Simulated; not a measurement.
# Single-point calculation, with input and output: CH₃Si₂ (charge +1)

CH₃Si₂, charge +1, SMILES [C+]#[Si][SiH3], computed with RKS r2SCAN-D4/def2-TZVPP.

The geometry is a minimum found at another level. The geometry comes from this level: PBE0-D4/def2-TZVP.

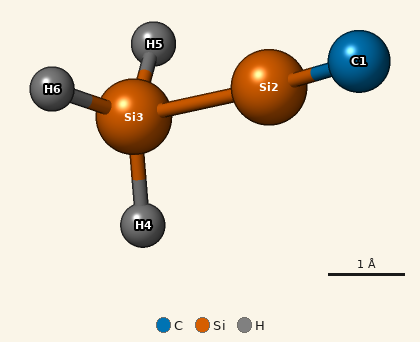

The structure (ball-and-stick view, seen at a tilt; atoms are numbered from 1 in the order of the input).

**Results in brief**

| quantity | value |
| --- | --- |
| outcome | converged |
| total energy | −16823.7596 eV |
| mean-field energy | −16823.7365 eV |
| dispersion energy | −0.0231 eV |
| SCF solution under orbital rotations | stable |
| hardware | 2 threads of Arm Neoverse V2, 23 GiB of memory available, shared host |
| wall time | 11 s (CPU time 21 s) |
| peak memory | 0.28 GiB |

**Input file**
```yaml
crystal:
  periodic: [false, false, false]
  atoms:
    - {symbol: C, position_ang: [1.048231, -2.774652, 1.355091]}
    - {symbol: Si, position_ang: [0.485820, -1.272979, 0.469463]}
    - {symbol: Si, position_ang: [-0.310471, 0.818903, -0.407879]}
    - {symbol: H, position_ang: [-1.540046, 0.447490, -1.135023]}
    - {symbol: H, position_ang: [0.827358, 1.325811, -1.199471]}
    - {symbol: H, position_ang: [-0.510882, 1.455427, 0.917820]}
basis:
  gaussian: {orbitals: def2-TZVPP}
total_charge: 1
hamiltonian: {xc: r2scan, dispersion: d4}
```

Command:
```bash
dft run in.yaml --threads 2 --pin off --events-out ev --progress --plain --max-ram 4352MiB
```

**The program's output**
```
Functional definition: r2SCAN
  name "r2SCAN"
  cite "Furness, Kaplan, Ning, Perdew & Sun, J. Phys. Chem. Lett. 11, 8208 (2020) doi:10.1021/acs.jpclett.0c02405"
  cite "Furness, Kaplan, Ning, Perdew & Sun, J. Phys. Chem. Lett. 11, 9248 (2020) doi:10.1021/acs.jpclett.0c03077"
  parent r2scan
  parameter k0 = 0.174
  parameter k1 = 0.065
  parameter a1 = 4.9479
  exchange = r2scan_x(k0 = k0, k1 = k1, a1 = a1)
  correlation = r2scan_c
933 factors; their error is unknown
mean field evaluation 1: about -16817.5054 eV, gradient 4.3e1 eV
mean field evaluation 2: about -16761.6846 eV, gradient 1.0e2 eV
mean field evaluation 4: about -16822.6621 eV, gradient 1.7e1 eV
mean field evaluation 8: about -16823.7685 eV, gradient 1.3e0 eV
mean field evaluation 16: about -16823.7365 eV, gradient 4.1e-2 eV
mean field evaluation 32: about -16823.7365 eV, gradient 2.0e-3 eV
mean field -16823.73648520 eV, -618.2609122929 hartree, gradient 9.4e-6 eV, S^2 0.000000; 4 other end points of the search recorded, 0 dependent functions left out
reference -16823.73649800 eV, -618.2609127633 hartree; 18, 18 occupied and 139, 139 virtual orbitals, 933 factors
Total energy: -16823.75956087 eV, -618.2617603082 hartree
```
